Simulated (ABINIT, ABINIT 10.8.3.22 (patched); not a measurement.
## Excitons of Li2HN (R3m): kernels and approximations

How far does the k mesh set the exciton binding of Li2HN (R3m)?

Method: PBEsol and many-body steps on it, plane waves, in ABINIT 10.8.3.22 (patched build).

**1. Set-up**

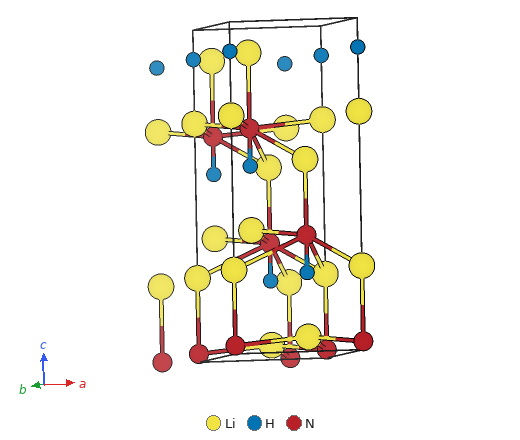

The starting structure, seen slightly off an axis (lithium yellow, hydrogen blue, nitrogen red). 1×2×1 cells are drawn. This picture shows the conventional cell, with its axes. Bonds to atoms that aren't drawn are left out. Some periodic images of atoms are drawn too.

Coordinates:

```cif
data_structure
_symmetry_space_group_name_H-M 'R3m:H'
_symmetry_Int_Tables_number 160
_cell_length_a 3.6031
_cell_length_b 3.6031
_cell_length_c 9.0970
_cell_angle_alpha 90.000
_cell_angle_beta 90.000
_cell_angle_gamma 120.000
_cell_volume 102.28
loop_
_atom_site_label
_atom_site_type_symbol
_atom_site_symmetry_multiplicity
_atom_site_Wyckoff_symbol
_atom_site_fract_x
_atom_site_fract_y
_atom_site_fract_z
_atom_site_occupancy
Li1 Li 3 a 0.66667 0.33333 0.05112 1
Li2 Li 3 a 0.00000 0.00000 0.25275 1
H1 H 3 a 0.66667 0.33333 0.24482 1
N1 N 3 a 0.00000 0.00000 0.02497 1
```

The cell and positions are those that the Materials Project relaxed with its own functionals (PBE, PBE+U or r2SCAN), kept fixed.

**2. Empty states on the mesh, 4×4×4 mesh, 33 bands**

This step: ABINIT 10.8.3.22 (patched build); DFT, PBEsol, plane waves, norm-conserving pseudopotentials.

The sums over transitions need many empty states on a uniform mesh; this step solves for them.

File run.abi:

```
acell 3*1.0 Angstrom
rprim 
  1.801550854310 1.040125870694 3.032341226900
  -1.801550854310 1.040125870694 3.032341226900
  0.000000000000 -2.080251741389 3.032341226900
ntypat 3
znucl 3 1 7
natom 4
typat 1 1 2 3
xred 
  0.282210000000 0.282210000000 0.282210000000
  0.747246000000 0.747246000000 0.747246000000
  0.088517000000 0.088517000000 0.088517000000
  0.975026000000 0.975026000000 0.975026000000
pp_dirpath "pseudos"
pseudos "Li.upf, H.upf, N.upf"
ecut 36
ngkpt 4 4 4
nshiftk 1
shiftk 0 0 0
kptopt 1
chksymbreak 0
iscf -2
irdden 1
istwfk *1
nband 33
nbdbuf 4
tolwfr 1e-09
nstep 60
prtvol 0
indata_prefix "in"
outdata_prefix "out"
tmpdata_prefix "tmp"
```

The run is started by

```sh
$ abinit run.abi > log
```

Numbers of over 12 decimals in the logs are rounded to 6 here.

The log of the run:

```text
.Version 10.8.3.22 of ABINIT. v10.8.2 released Aug 2026.

 Symmetries : space group R3 m (#160); Bravais hR (rhombohedral)
[... echo of the input left out ...]
== DATASET  1 ==================================================================
-   mpi_nproc: 1, omp_nthreads: -1 (-1 if OMP is not activated)

--- !DatasetInfo
iteration_state: {dtset: 1, }
dimensions: {natom: 4, nkpt: 13, mband: 33, nsppol: 1, nspinor: 1, nspden: 1, mpw: 2393, }
cutoff_energies: {ecut:  36.0, pawecutdg:  -1.0, }
[...]
0.86037    0.88420    0.88420    0.90234    1.12113    1.34539    1.34539    1.42527
   1.42527    1.44335    1.44335    1.48238    1.51737    1.59375    1.59375    1.71479
   1.75002
 prteigrs : prtvol=0 or 1, do not print more k-points.

== END DATASET(S) ==============================================================
================================================================================

 -outvars: echo values of variables after computation  --------
            nband          33
             nkpt          13
          spgroup         160
 [... the other variables as echoed above ...]

 Calculation completed.
```

The job ended after 13 s (1 MPI rank of Intel Xeon Platinum 8375C at 2.90GHz (Ice Lake), shared host; peak memory 0.07 GiB).

Numbers from this step:

- gap: 2.408 eV
- k of the valence top: 0, 0, 0
- k of the conduction bottom: 0, 0, 0
- least direct gap: 2.408 eV
- k points computed: 13
- lowest point of the top converged band, above the valence top: 37.80 eV

On this mesh the gap is 2.408 eV.

The density comes from a self-consistent run that is not shown.

**3. Screening, 4×4×4 mesh, 29 bands, screening to 98 eV**

The RPA dielectric matrix is built and inverted for each q.

This step: RPA screening on PBEsol, plane waves, norm-conserving pseudopotentials.

Changes to run.abi since step 2:

```diff
@@ -22,10 +22,11 @@
 chksymbreak 0
-iscf -2
-irdden 1
 istwfk *1
-nband 33
-nbdbuf 4
-tolwfr 1e-09
-nstep 60
-prtvol 0
+occopt 1
+irdwfk 1
+optdriver 3
+nband 29
+ecuteps 3.6
+inclvkb 2
+awtr 1
+symchi 1
 indata_prefix "in"
```

The run is started by

```sh
$ abinit run.abi > log
```

The log of the run:

```text
.Version 10.8.3.22 of ABINIT. v10.8.2 released Aug 2026.

 Symmetries : space group R3 m (#160); Bravais hR (rhombohedral)
[... echo of the input left out ...]
== DATASET  1 ==================================================================
-   mpi_nproc: 1, omp_nthreads: -1 (-1 if OMP is not activated)

--- !DatasetInfo
iteration_state: {dtset: 1, }
dimensions: {natom: 4, nkpt: 13, mband: 29, nsppol: 1, nspinor: 1, nspden: 1, mpw: 2393, }
cutoff_energies: {ecut:  36.0, pawecutdg:  -1.0, }
[...]
--------------------------------------------------------------------------------
[... chi0 elements left out ...]
 For q-point:  0.000010 0.000020 0.000030
  dielectric constant =   3.6441
  dielectric constant without local fields =   4.1439

  Average fulfillment of the sum rule on Im[epsilon] for q-point    1 :     41.26  [%]
[... wings left out ...]
  q-point number  2        q = ( 0.250000, 0.000000, 0.000000) [r.l.u.]
--------------------------------------------------------------------------------
[... chi0 elements left out ...]
  Average fulfillment of the sum rule on Im[epsilon] for q-point    2 :     61.60  [%]

 [... 11 further q-points ...]
```

Run time: 13 s. Hardware: 1 MPI rank; peak memory 0.17 GiB.

This step gave:

```yaml
eps_infinity_with_local_fields_on_this_mesh_along_the_program_s_q_direction: 3.644
the_same_without_local_fields: 4.144
plasma_frequency: 22.03 eV
plane_waves_in_the_screening_matrix: 65
```

Local fields lower ε∞ by 12 %. On a Γ-centred mesh this coarse the value itself is usually too large, while a short band sum pulls it down.

**4. Self-energy, 4×4×4 mesh, 29 bands, screening to 98 eV**

The self-energy is evaluated for the states that the input lists, and the levels follow from it, in one-shot runs by the linearised quasiparticle equation.

This step: G0W0 on PBEsol, plane waves, norm-conserving pseudopotentials.

Changes to run.abi since step 3:

```diff
@@ -25,8 +25,15 @@
 irdwfk 1
-optdriver 3
+optdriver 4
 nband 29
+gwcalctyp 0
+ecutsigx 36
+symsigma 1
+nkptgw 1
+kptgw 
+  0.0000000000 0.0000000000 0.0000000000
+bdgw 
+  5 8
 ecuteps 3.6
-inclvkb 2
-awtr 1
-symchi 1
+irdscr 1
+ppmodel 1
 indata_prefix "in"
```

The run is started by

```sh
$ abinit run.abi > log
```

The log of the run:

```text
.Version 10.8.3.22 of ABINIT. v10.8.2 released Aug 2026.

 Symmetries : space group R3 m (#160); Bravais hR (rhombohedral)
[... echo of the input left out ...]
== DATASET  1 ==================================================================
-   mpi_nproc: 1, omp_nthreads: -1 (-1 if OMP is not activated)

--- !DatasetInfo
iteration_state: {dtset: 1, }
dimensions: {natom: 4, nkpt: 13, mband: 29, nsppol: 1, nspinor: 1, nspden: 1, mpw: 2393, }
cutoff_energies: {ecut:  36.0, pawecutdg:  -1.0, }
[...]
6   1.344 -15.942 -19.982   3.460   0.774  -0.292 -16.391  -0.449   0.895
        7   3.753 -10.253  -5.816  -3.190   0.820  -0.219  -9.230   1.023   4.775
        8   8.129  -9.332  -4.079  -3.574   0.825  -0.213  -7.947   1.384   9.513

== END DATASET(S) ==============================================================
================================================================================

 -outvars: echo values of variables after computation  --------
           etotal      0.0000000000E+00
            nband          29
             nkpt          13
          spgroup         160
 [... the other variables as echoed above ...]

 Calculation completed.
```

Run time: 2.5 s. Hardware: 1 MPI rank; peak memory 0.17 GiB.

This step gave:

* G0W0 gap on the points computed: 3.880 eV
* starting gap on the mesh: 2.408 eV
* k of the valence top: 0, 0, 0
* k of the conduction bottom: 0, 0, 0
* least direct G0W0 gap on the computed points: 3.880 eV

The gap on the mesh goes from 2.41 eV to 3.88 eV, a correction of +1.47 eV.

The gap opens by 1.472 eV; the next steps shift the empty bands rigidly by 1.472 eV.

**5. Excitons**

Light makes an electron and a hole together. The Bethe-Salpeter equation adds their screened attraction and their exchange, in a window of bands around the gap.

This step: Bethe-Salpeter equation on PBEsol with a scissors shift, plane waves, norm-conserving pseudopotentials.

Changes to run.abi since step 4:

```diff
@@ -25,15 +25,17 @@
 irdwfk 1
-optdriver 4
-nband 29
-gwcalctyp 0
-ecutsigx 36
-symsigma 1
-nkptgw 1
-kptgw 
-  0.0000000000 0.0000000000 0.0000000000
-bdgw 
-  5 8
+optdriver 99
+bs_calctype 1
+mbpt_sciss 1.472 eV
+bs_loband 4
+nband 8
+bs_exchange_term 1
+bs_coulomb_term 11
+bs_coupling 0
+bs_algorithm 1
+bs_freq_mesh 0 10 0.1 eV
+zcut 0.15 eV
 ecuteps 3.6
+ecutwfn 18
+inclvkb 2
 irdscr 1
-ppmodel 1
 indata_prefix "in"
```

The run is started by

```sh
$ abinit run.abi > log
```

The log of the run:

```text
.Version 10.8.3.22 of ABINIT. v10.8.2 released Aug 2026.

 Symmetries : space group R3 m (#160); Bravais hR (rhombohedral)
[... echo of the input left out ...]
== DATASET  1 ==================================================================
-   mpi_nproc: 1, omp_nthreads: -1 (-1 if OMP is not activated)

--- !DatasetInfo
iteration_state: {dtset: 1, }
dimensions: {natom: 4, nkpt: 13, mband: 8, nsppol: 1, nspinor: 1, nspden: 1, mpw: 875, }
cutoff_energies: {ecut:  18.0, pawecutdg:  -1.0, }
electrons: {nelect:   1.20000000E+01, charge:   0.00000000E+00, occopt:   1.00000000E+00, tsmear:   1.00000000E-02, }

 Exciton: Calculation of dielectric properties by solving the Bethe-Salpeter equation
 in frequency domain and reciprocal space on a transitions basis set.
 Based on a program developed by L. Reining, V. Olevano, F. Sottile,
 S. Albrecht, and G. Onida. Incorporated in ABINIT by M. Giantomassi.

.Using double precision arithmetic ; gwpc =  8

[... cell and pseudopotentials left out ...]
--------------------------------------------------------------------------------

 ==== K-mesh for the wavefunctions ====
 Number of points in the irreducible wedge :    13
[... list of points left out ...]
 Together with  6 symmetry operations and time-reversal symmetry
 yields    64 points in the full Brillouin Zone.

 ==== Q-mesh for the screening function ====
 Number of points in the irreducible wedge :    13
[... list of points left out ...]
 Together with  6 symmetry operations and time-reversal symmetry
 yields    64 points in the full Brillouin Zone.

 vcoul_init : cutoff-mode = AUXILIARY_FUNCTION
 q-points for optical limit:   1
     1)      0.000010    0.000020    0.000030
 setmesh: FFT mesh size selected  =    20x   20x   20
          total number of points  =         8000

 ==== Fundamental parameters for the solution of the Bethe-Salpeter equation: ====
 Algorithm: Direct diagonalization.
 Dimension of the v, W matrices,  npweps  = 65
 Cutoff for the wavefunctions,    npwwfn  = 875
 Number of k-points in the IBZ,   nkibz   = 13
 Highest empty band included,     nband   = 8
 === Spin UP ===
 Number of resonant transitions          384
 Lowest occupied state                   4
 Highest occupied state                  6
 Lowest unoccupied state                 7
 Highest unoccupied state                8
 Minimum frequency [eV]           Emin    =   0.00
 Maximum frequency [eV]           Emax    =  10.00
 Frequency step [eV]              dE      =   0.10
 Lorentzian broadening [eV]       eta     =   0.15
 RPA L0 with KS energies and KS wavefunctions
 Scissors operator energy [eV] =          1.47
 Local fields effects (v term) included
 Excitonic effects (W term) included
 Full W_GG' included
 W is read from an external SCR file
 Resonant-only calculation (Hermitian case)

 Calculating epsilon_Macro(q-->0,w), along the following directions:
 q = (  0.887712  0.000000  0.000000) [r.l.u.]
 q = (  0.000000  0.887712  0.000000) [r.l.u.]
 q = (  0.000000  0.000000  0.887712) [r.l.u.]
 q = (  0.541833 -0.541833  0.000000) [r.l.u.]
 q = (  0.312827  0.312827 -0.625655) [r.l.u.]
 q = (  0.912005  0.912005  0.912005) [r.l.u.]
 Number of electrons calculated from density =   11.9893; Expected =   12.0000
 average of density, n =  0.052112
 r_s =    1.6608
 omega_plasma =   22.0203 [eV]

. Writing resonant excitonic Hamiltonian on file out_BSR; file size=   0.00 [Gb].
 Direct diagonalization of the resonant excitonic Hamiltonian, Matrix size= 384
. Using LAPACK sequential version.
 Excitonic eigenvalues in eV up to n=   32
   3.00041   3.00128   4.30115   4.30398   4.53800   4.56522   4.56630   4.61683
   4.68901   4.69029   4.75160   4.75510   4.75574   4.81507   4.81578   4.94153
   4.96848   4.97428   5.00682   5.00741   5.01268   5.02388   5.02462   5.02836
   5.24344   5.24368   5.25600   5.26484   5.26906   5.28393   5.59198   5.59709

 First excitonic eigenvalue=    3.00 [eV]
 Last  excitonic eigenvalue=   14.18 [eV]

 GW  direct gap       3.88  0.00 [eV]
 EXC direct gap       3.00  0.00 [eV]
 EXC binding energy   0.88  0.00 [eV]

 Excitonic eigenvalues up to the GW energy gap [eV]
  1 (  3.00  0.00)
  2 (  3.00  0.00)

 Macroscopic dielectric function:
 omega [eV] <KS_RPA_nlf>  <GW_RPA_nlf>  <BSE>
   0.0000   3.1696   0.0000   2.6859   0.0000   3.1595   0.0000
   0.1000   3.1707   0.0033   2.6863   0.0012   3.1604   0.0029
   0.2000   3.1740   0.0066   2.6875   0.0024   3.1634   0.0059
   0.3000   3.1795   0.0100   2.6895   0.0036   3.1682   0.0089
   0.4000   3.1872   0.0136   2.6923   0.0049   3.1751   0.0119
   0.5000   3.1974   0.0173   2.6960   0.0062   3.1840   0.0151
   0.6000   3.2101   0.0212   2.7005   0.0074   3.1951   0.0184
   0.7000   3.2254   0.0255   2.7059   0.0088   3.2085   0.0219
   0.8000   3.2437   0.0301   2.7121   0.0101   3.2242   0.0256
   0.9000   3.2652   0.0352   2.7193   0.0115   3.2424   0.0296

 Writing KS-RPA macroscopic dielectric function without local fields to file: out_RPA_NLF_MDF
 Writing GW-RPA macroscopic dielectric function without local fields to file: out_GW_NLF_MDF
 Writing EXC Macroscopic dielectric function to file: out_EXC_MDF

== END DATASET(S) ==============================================================
================================================================================

 -outvars: echo values of variables after computation  --------
           etotal      0.0000000000E+00
            nband           8
             nkpt          13
          spgroup         160
 [... the other variables as echoed above ...]

 Calculation completed.
```

Wall time 6.9 s (1 MPI rank); peak memory 0.09 GiB.

Numbers from this step:

```
direct gap of the transition levels                            : 3.880 eV
transitions in the window                                      : 384
first strong exciton (over a fiftieth of the strongest listed) : 3.000 eV
lowest state                                                   : 3.000 eV
binding of the lowest state below the direct gap               : 0.8796 eV
Coulomb term of one mesh cell                                  : 0.8652 eV
```

The binding is 1.0 times the screened Coulomb term of one mesh cell (0.87 eV), so it is not shown settled.

The lowest state lies at 3.000 eV, 0.880 eV under the direct gap.

Lines within 3 meV are set at the lowest of them, and the highest group, which the list may cut short, is left out; lines within 3 meV are set at the lowest of them, and the highest group, which the list may cut short, is left out. Lines of the exciton spectrum (strongest = 100):

| position (eV) | lines merged | oscillator strength, relative |
| --- | --- | --- |
| 3.000 | 2 | 77 |
| 4.301 | 2 | 100 |
| 4.538 | 1 | 0.0 |
| 4.565 | 2 | 0.4 |
| 4.617 | 1 | 0.0 |
| 4.689 | 2 | 3.6 |
| 4.752 | 1 | 5.8 |
| 4.755 | 2 | 20 |

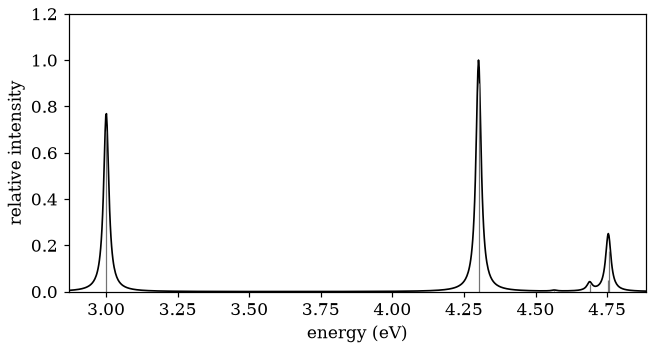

The exciton spectrum, broadened with Lorentzians of width 0.022 eV; bars mark the lines.

The ε₂ has structure finer than the step of the table below, so its rows give means over 0.5 eV, whole bins alone (the curve runs from 0 to 10 eV). Peaks (eV: height): BSE 3.00: 3.54, 4.30: 4.93, 4.90: 4.80, 5.80: 4.69, 7.30: 4.01, 8.60: 2.71, 9.10: 2.70; no electron-hole interaction 3.90: 1.98, 5.80: 4.38, 6.70: 5.12, 8.90: 4.37; Kohn-Sham, no shift 2.40: 2.00, 4.30: 4.31, 5.20: 5.25, 7.90: 4.42, 8.90: 4.36.

Mean over the three Cartesian directions of q; broadening 0.15 eV; transition window only. Limits: finite bands, cutoff and mesh; coarse k mesh; exciton not shown settled in the k mesh. The ε₂ by photon energy; means over each step:

| photon energy (eV) | BSE | no electron-hole interaction | Kohn-Sham, no shift |
| --- | --- | --- | --- |
| 0.5 | 0.0146 | 0.00609 | 0.0166 |
| 1.0 | 0.0326 | 0.0128 | 0.0394 |
| 1.5 | 0.0610 | 0.0212 | 0.0880 |
| 2.0 | 0.124 | 0.0330 | 0.386 |
| 2.5 | 0.443 | 0.0530 | 1.20 |
| 3.0 | 2.19 | 0.102 | 0.318 |
| 3.5 | 0.655 | 0.450 | 0.594 |
| 4.0 | 1.67 | 1.16 | 2.90 |
| 4.5 | 3.36 | 0.317 | 3.21 |
| 5.0 | 3.57 | 0.658 | 3.32 |
| 5.5 | 2.57 | 3.06 | 3.39 |
| 6.0 | 3.80 | 3.09 | 2.56 |
| 6.5 | 2.54 | 3.48 | 1.68 |
| 7.0 | 2.48 | 3.27 | 2.23 |
| 7.5 | 3.86 | 2.54 | 3.95 |
| 8.0 | 2.96 | 1.68 | 3.52 |
| 8.5 | 2.30 | 2.30 | 3.09 |
| 9.0 | 2.34 | 3.99 | 3.26 |
| 9.5 | 1.99 | 3.43 | 1.20 |

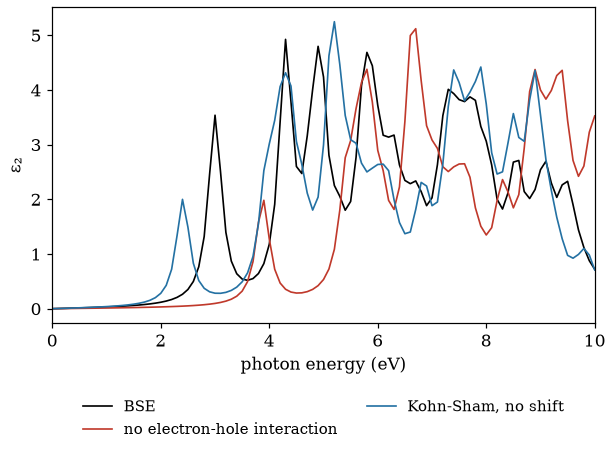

ε₂, plotted against photon energy.

**6. Triplet (no exchange term)**

Changes to run.abi since step 5:

```diff
@@ -28,5 +28,5 @@
 mbpt_sciss 1.472 eV
-bs_loband 4
+bs_loband 5
 nband 8
-bs_exchange_term 1
+bs_exchange_term 0
 bs_coulomb_term 11
@@ -34,3 +34,3 @@
 bs_algorithm 1
-bs_freq_mesh 0 10 0.1 eV
+bs_freq_mesh 0 8 0.05 eV
 zcut 0.15 eV
```

The run is started by

```sh
$ abinit run.abi > log
```

The log of the run:

```text
.Version 10.8.3.22 of ABINIT. v10.8.2 released Aug 2026.

 Symmetries : space group R3 m (#160); Bravais hR (rhombohedral)
[... echo of the input left out ...]
== DATASET  1 ==================================================================
-   mpi_nproc: 1, omp_nthreads: -1 (-1 if OMP is not activated)

--- !DatasetInfo
iteration_state: {dtset: 1, }
dimensions: {natom: 4, nkpt: 13, mband: 8, nsppol: 1, nspinor: 1, nspden: 1, mpw: 875, }
cutoff_energies: {ecut:  18.0, pawecutdg:  -1.0, }
electrons: {nelect:   1.20000000E+01, charge:   0.00000000E+00, occopt:   1.00000000E+00, tsmear:   1.00000000E-02, }

 Exciton: Calculation of dielectric properties by solving the Bethe-Salpeter equation
 in frequency domain and reciprocal space on a transitions basis set.
 Based on a program developed by L. Reining, V. Olevano, F. Sottile,
 S. Albrecht, and G. Onida. Incorporated in ABINIT by M. Giantomassi.

.Using double precision arithmetic ; gwpc =  8

[... cell and pseudopotentials left out ...]
--------------------------------------------------------------------------------

 ==== K-mesh for the wavefunctions ====
 Number of points in the irreducible wedge :    13
[... list of points left out ...]
 Together with  6 symmetry operations and time-reversal symmetry
 yields    64 points in the full Brillouin Zone.

 ==== Q-mesh for the screening function ====
 Number of points in the irreducible wedge :    13
[... list of points left out ...]
 Together with  6 symmetry operations and time-reversal symmetry
 yields    64 points in the full Brillouin Zone.

 vcoul_init : cutoff-mode = AUXILIARY_FUNCTION
 q-points for optical limit:   1
     1)      0.000010    0.000020    0.000030
 setmesh: FFT mesh size selected  =    20x   20x   20
          total number of points  =         8000

[...]
q = (  0.912005  0.912005  0.912005) [r.l.u.]
 Number of electrons calculated from density =   11.9893; Expected =   12.0000
 average of density, n =  0.052112
 r_s =    1.6608
 omega_plasma =   22.0203 [eV]

. Writing resonant excitonic Hamiltonian on file out_BSR; file size=   0.00 [Gb].
 Direct diagonalization of the resonant excitonic Hamiltonian, Matrix size= 256
. Using LAPACK sequential version.
 Excitonic eigenvalues in eV up to n=   32
   2.94764   2.94846   4.14553   4.14849   4.53798   4.55072   4.55202   4.61658
   4.66395   4.66596   4.73270   4.73468   4.75170   4.80104   4.80204   4.85929
   4.94765   4.95466   5.00129   5.00183   5.01263   5.01877   5.01952   5.02830
   5.15641   5.22759   5.22807   5.25630   5.26128   5.26666   5.55380   5.55735

 First excitonic eigenvalue=    2.95 [eV]
 Last  excitonic eigenvalue=    9.99 [eV]

 GW  direct gap       3.88  0.00 [eV]
 EXC direct gap       2.95  0.00 [eV]
 EXC binding energy   0.93  0.00 [eV]

 Excitonic eigenvalues up to the GW energy gap [eV]
  1 (  2.95  0.00)
  2 (  2.95  0.00)

 Macroscopic dielectric function:
 omega [eV] <KS_RPA_nlf>  <GW_RPA_nlf>  <BSE>
   0.0000   2.8150   0.0000   2.3834   0.0000   2.8627  -0.0000
   0.0500   2.8153   0.0016   2.3835   0.0006   2.8630   0.0016
   0.1000   2.8161   0.0031   2.3837   0.0011   2.8638   0.0031
[...]
0.4000   2.8318   0.0129   2.3893   0.0045   2.8794   0.0128
   0.4500   2.8364   0.0147   2.3909   0.0051   2.8839   0.0145

 Writing KS-RPA macroscopic dielectric function without local fields to file: out_RPA_NLF_MDF
 Writing GW-RPA macroscopic dielectric function without local fields to file: out_GW_NLF_MDF
 Writing EXC Macroscopic dielectric function to file: out_EXC_MDF

== END DATASET(S) ==============================================================
================================================================================

 -outvars: echo values of variables after computation  --------
           etotal      0.0000000000E+00
            nband           8
             nkpt          13
          spgroup         160
 [... the other variables as echoed above ...]

 Calculation completed.
```

The job ended after 5.1 s (1 MPI rank; peak memory 0.09 GiB).

The lowest triplet lies at 2.948 eV; without spin-orbit coupling triplets are dark, so no spectrum is read.

(Continued in part 2 of 3.)

[Paths, hosts, dates, memory and timing lines, banners, echoed tables and standing remarks are left out of the program output.]

[Logs are printed without paths, hosts, clocks, repeated set-up lines and the standing remarks that a program may print on its own settings, such as how far it seeks lower states.]

[Runs of the session that timed out or met a known fault of the program may be left out.]

[Hosts, paths, dates, database ids (printed as entryN), source tags and the programs' standing remarks are cut or masked in the printed files.]

[G0W0 gaps are taken among the corrected bands and points alone; a level outside them can change the order at an edge.]

[Where the unnamed code stands beside ABINIT at settings called matched, ABINIT's density can come from a denser mesh and the files from another edition; pairs whose starting gaps differed by over 0.03 eV were left out, so agreement reads better than it is.]
